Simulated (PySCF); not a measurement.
**One shape, several levels: P2 (diphosphorus)**

We compute a comparison of 4 runs (HF/STO-3G, HF/3-21G, B3LYP/6-31G*, SCS-MP2/def2-TZVPPD) of P2 (diphosphorus). The job is set up through a Python script.

The calculation is run with PySCF 2.14.0.

1 further run of the same task is left out (set aside as unsound or not needed).

**1. The molecule**

The species is P2 (2 atoms), meant as a singlet with charge 0. SMILES: `P#P`. The bond length is the measured one.

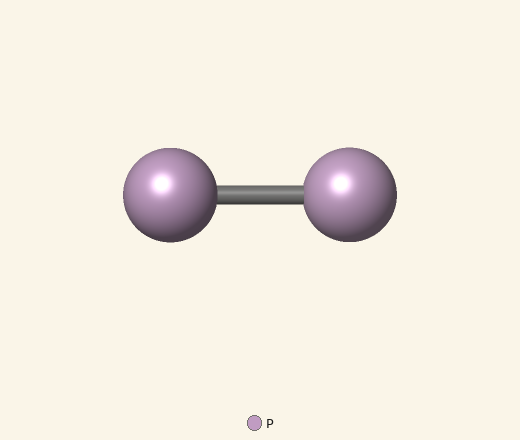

The structure, seen from a chosen angle (phosphorus pink).

**2. A single-point energy at HF/STO-3G (run 1)**

job.py reads:

```python
from pyscf import gto

molecule = gto.M(
    atom='''
P      0.000000     0.000000     0.000000
P      0.000000     0.000000     1.893400
''',
    verbose=4,
    max_memory=1860,
    basis='sto-3g',
)

myscf = molecule.RHF()
myscf.conv_tol = 1e-10
myscf.kernel()
if not myscf.converged:
    myscf = myscf.newton().run(myscf.mo_coeff, myscf.mo_occ)

e_final = myscf.e_tot
print('Final energy', e_final)
```

Launch:

```
$ OMP_NUM_THREADS=1 python job.py
```

The log of the run:

```text
PySCF version 2.14.0

[INPUT] num. atoms = 2
[INPUT] num. electrons = 30
[INPUT] charge = 0
[INPUT] spin (= nelec alpha-beta = 2S) = 0
[INPUT] symmetry False subgroup None
[INPUT] Mole.unit = angstrom
[INPUT] Symbol           X                Y                Z      unit          X                Y                Z       unit  Magmom
[INPUT]  1 P      0.000000000000   0.000000000000   0.000000000000 AA    0.000000000000   0.000000000000   0.000000000000 Bohr   0.0
[INPUT]  2 P      0.000000000000   0.000000000000   1.893400000000 AA    0.000000000000   0.000000000000   3.578007444251 Bohr   0.0

nuclear repulsion = 62.8841620666526
number of shells = 10
number of NR pGTOs = 54
number of NR cGTOs = 18
basis = sto-3g
ecp = {}

******** <class 'pyscf.scf.hf.RHF'> ********
method = RHF
initial guess = minao
damping factor = 0
level_shift factor = 0
DIIS = <class 'pyscf.scf.diis.CDIIS'>
diis_start_cycle = 1
diis_space = 8
diis_damp = 0
SCF conv_tol = 1e-10
SCF conv_tol_grad = None
SCF max_cycles = 50
direct_scf = True
direct_scf_tol = 1e-13
Set gradient conv threshold to 1e-05
Initial guess from minao.
init E= -673.368795188014
  HOMO = -0.231281131374299  LUMO = 0.0358321354905699  gap/eV = 7.26852
cycle= 1 E= -673.755734298192  delta_E= -0.387  |g|= 0.0408  |ddm|=  2.4
  HOMO = -0.211304461180694  LUMO = 0.232845609231957  gap/eV = 12.08594
cycle= 2 E= -673.755907732213  delta_E= -0.000173  |g|= 0.00251  |ddm|= 0.0286
  HOMO = -0.211905993285942  LUMO = 0.232401934540571  gap/eV = 12.09023
cycle= 3 E= -673.755909530259  delta_E= -1.8e-06  |g|= 0.000282  |ddm|= 0.00512
  HOMO = -0.211979886939868  LUMO = 0.232366456892809  gap/eV = 12.09128
cycle= 4 E= -673.755909574437  delta_E= -4.42e-08  |g|= 5.69e-06  |ddm|= 0.000988
  HOMO = -0.211981464593559  LUMO = 0.232365646618154  gap/eV = 12.09130
cycle= 5 E= -673.755909574452  delta_E= -1.53e-11  |g|= 1.08e-07  |ddm|= 1.82e-05
  HOMO = -0.211981483258223  LUMO = 0.232365634855409  gap/eV = 12.09130
Extra cycle  E= -673.755909574452  delta_E= -4.55e-13  |g|= 1.43e-08  |ddm|= 1.71e-07
converged SCF energy = -673.755909574452
Final energy -673.7559095744524
```

Wall time 0.84 s (1 thread of Intel Xeon Platinum 8259CL at 2.50GHz (Skylake/Cascade Lake), shared host); peak memory 0.12 GiB.

**3. A single-point energy at HF/3-21G (run 2)**

calc.py reads:

```python
from pyscf import gto, scf

system = gto.M(
    atom='''
P      0.000000     0.000000     0.000000
P      0.000000     0.000000     3.578007
''',
    max_memory=1860,
    charge=0,
    basis='3-21g',
    verbose=3,
    unit='bohr',
)

mf = scf.RHF(system)
mf.conv_tol = 1e-10
mf.kernel()
if not mf.converged:
    mf = mf.newton().run(mf.mo_coeff, mf.mo_occ)

e_final = mf.e_tot
print(f'total energy: {e_final:.8f} hartree')
```

Launch:

```
$ OMP_NUM_THREADS=1 python calc.py
```

The log of the run:

```text
converged SCF energy = -677.976290249488
total energy: -677.97629025 hartree
```

It took 0.68 s on 1 thread of Intel Xeon Platinum 8259CL at 2.50GHz (Skylake/Cascade Lake), shared host; peak memory 0.1 GiB.

**4. The energy at B3LYP/6-31G(d) (spherical functions) (run 3)**

job.py reads:

```python
from pyscf import gto, dft

mol = gto.M(
    atom='P 0.000000 0.000000 0.000000; P 0.000000 0.000000 1.893400',
    verbose=4,
    max_memory=1860,
    basis='6-31g*',
)

mf = dft.RKS(mol, xc='b3lyp')
mf.conv_tol = 1e-10
mf.grids.level = 5
mf.kernel()
if not mf.converged:
    mf = mf.newton().run(mf.mo_coeff, mf.mo_occ)

energy = mf.e_tot
print(f'total energy: {energy:.8f} hartree')
```

Launch:

```
$ OMP_NUM_THREADS=1 python job.py
```

The log of the run:

```text
PySCF version 2.14.0

[INPUT] num. atoms = 2
[INPUT] num. electrons = 30
[INPUT] charge = 0
[INPUT] spin (= nelec alpha-beta = 2S) = 0
[INPUT] symmetry False subgroup None
[INPUT] Mole.unit = angstrom
[INPUT] Symbol           X                Y                Z      unit          X                Y                Z       unit  Magmom
[INPUT]  1 P      0.000000000000   0.000000000000   0.000000000000 AA    0.000000000000   0.000000000000   0.000000000000 Bohr   0.0
[INPUT]  2 P      0.000000000000   0.000000000000   1.893400000000 AA    0.000000000000   0.000000000000   3.578007444251 Bohr   0.0

nuclear repulsion = 62.8841620666526
number of shells = 16
number of NR pGTOs = 102
number of NR cGTOs = 36
basis = 6-31g*
ecp = {}

******** <class 'pyscf.dft.rks.RKS'> ********
method = RKS
initial guess = minao
damping factor = 0
level_shift factor = 0
DIIS = <class 'pyscf.scf.diis.CDIIS'>
diis_start_cycle = 1
diis_space = 8
diis_damp = 0
SCF conv_tol = 1e-10
SCF conv_tol_grad = None
SCF max_cycles = 50
direct_scf = True
direct_scf_tol = 1e-13
XC library pyscf.dft.libxc version 7.0.0
    S. Lehtola, C. Steigemann, M. J.T. Oliveira, and M. A.L. Marques.,  SoftwareX 7, 1–5 (2018)
XC functionals = b3lyp
    P. J. Stephens, F. J. Devlin, C. F. Chabalowski, and M. J. Frisch.,  J. Phys. Chem. 98, 11623 (1994)
radial grids:
    Treutler-Ahlrichs [JCP 102, 346 (1995); DOI:10.1063/1.469408] (M4) radial grids

becke partition: Becke, JCP 88, 2547 (1988); DOI:10.1063/1.454033
pruning grids: <function nwchem_prune>
grids dens level: 5
symmetrized grids: False
atomic radii adjust function: <function treutler_atomic_radii_adjust>
small_rho_cutoff = 0
Set gradient conv threshold to 1e-05
[... 1 set-up line as earlier in the session ...]
tot grids = 87176
init E= -682.783097383857
  HOMO = -0.296630407336032  LUMO = -0.128125991123845  gap/eV = 4.58524
cycle= 1 E= -682.68000124692  delta_E= 0.103  |g|= 0.107  |ddm|= 1.92
  HOMO = -0.273255650871124  LUMO = -0.0906569466722136  gap/eV = 4.96876
cycle= 2 E= -682.68164335665  delta_E= -0.00164  |g|= 0.0767  |ddm|= 0.238
  HOMO = -0.289635106237438  LUMO = -0.1003509743482  gap/eV = 5.15068
cycle= 3 E= -682.683860735299  delta_E= -0.00222  |g|= 0.0043  |ddm|= 0.111
  HOMO = -0.288348669934853  LUMO = -0.0992960672945983  gap/eV = 5.14438
cycle= 4 E= -682.683867350134  delta_E= -6.61e-06  |g|= 0.000395  |ddm|= 0.00807
  HOMO = -0.288465887349978  LUMO = -0.0994367349523102  gap/eV = 5.14375
cycle= 5 E= -682.683867409085  delta_E= -5.9e-08  |g|= 5.21e-05  |ddm|= 0.00114
  HOMO = -0.28844838496592  LUMO = -0.0994179652010815  gap/eV = 5.14378
cycle= 6 E= -682.683867410393  delta_E= -1.31e-09  |g|= 1.43e-06  |ddm|= 0.000162
  HOMO = -0.288448961482938  LUMO = -0.0994186109517599  gap/eV = 5.14378
cycle= 7 E= -682.683867410394  delta_E= -1.14e-12  |g|= 1.24e-07  |ddm|= 4.59e-06
  HOMO = -0.288448891004947  LUMO = -0.0994185603714328  gap/eV = 5.14378
Extra cycle  E= -682.683867410394  delta_E=    0  |g|= 8.77e-08  |ddm|= 3.07e-07
converged SCF energy = -682.683867410394
total energy: -682.68386741 hartree
```

It took 3 s on 1 thread of Intel Xeon Platinum 8259CL at 2.50GHz (Skylake/Cascade Lake), shared host; peak memory 0.22 GiB.

**5. A single-point energy at SCS-MP2/def2-TZVPPD (run 4)**

start.xyz reads:

```xyz
2
P2
P      0.000000     0.000000     0.000000
P      0.000000     0.000000     1.893400
```

run.py reads:

```python
from pyscf import gto, mp

mol = gto.M(
    atom='start.xyz',
    basis='def2-tzvppd',
    verbose=3,
    charge=0,
    max_memory=1860,
)

mf = mol.RHF()
mf.conv_tol = 1e-10
mf.kernel()
if not mf.converged:
    mf = mf.newton().run(mf.mo_coeff, mf.mo_occ)

pt = mp.MP2(mf, frozen=10).run()
etot = mf.e_tot + 1.2 * pt.e_corr_os + pt.e_corr_ss / 3
print(f'total energy: {etot:.8f} hartree')
```

Launch:

```
$ OMP_NUM_THREADS=1 python run.py
```

The log of the run:

```text
converged SCF energy = -681.481123368669
E(RMP2) = -681.761309401125  E_corr = -0.280186032456214
E(SCS-RMP2) = -681.758462084333  E_corr = -0.277338715664885
total energy: -681.75846208 hartree
```

Run time: 2.2 s. Hardware: 1 thread of Intel Xeon Platinum 8259CL at 2.50GHz (Skylake/Cascade Lake), shared host; peak memory 0.21 GiB.

**6. All runs side by side**

```
run                               level  integration grid  frozen core orbitals  energy (Eh)  dipole moment (D) of the reference  HOMO energy (eV)  LUMO energy (eV)  wall time
  1                           HF/STO-3G                 –                     –  -673.755910                                0.00             -5.77              6.32     0.84 s
  2                            HF/3-21G                 –                     –  -677.976290                                0.00            -10.48              0.32     0.68 s
  3  B3LYP/6-31G* (spherical functions)                 5                     –  -682.683867                                0.00             -7.85             -2.71        3 s
  4                 SCS-MP2/def2-TZVPPD                 –                    10  -681.758462                                0.00            -10.09              0.54      2.2 s
```

**7. What came out**

| quantity | value |
| --- | --- |
| run 4: total energy | -681.75846 Eh |
| run 4: dipole moment (Hartree–Fock density) | 0.00 D |
| run 4: HOMO energy (Hartree–Fock orbitals) | -10.09 eV |
| run 4: LUMO energy (Hartree–Fock orbitals) | 0.54 eV |
| run 4: HOMO–LUMO gap (Hartree–Fock orbitals) | 10.62 eV |
| run 4: correlation energy (10 core orbitals frozen) | -277.3 mEh |

In words: Over runs 1, 2, 3 the HOMO–LUMO gap runs from 5.14 eV (B3LYP/6-31G*) to 12.09 eV (HF/STO-3G). The two ends differ in method and basis. In run 1 the basis is minimal, so the values are rough. All runs together took 6.7 s, the longest 3 s.
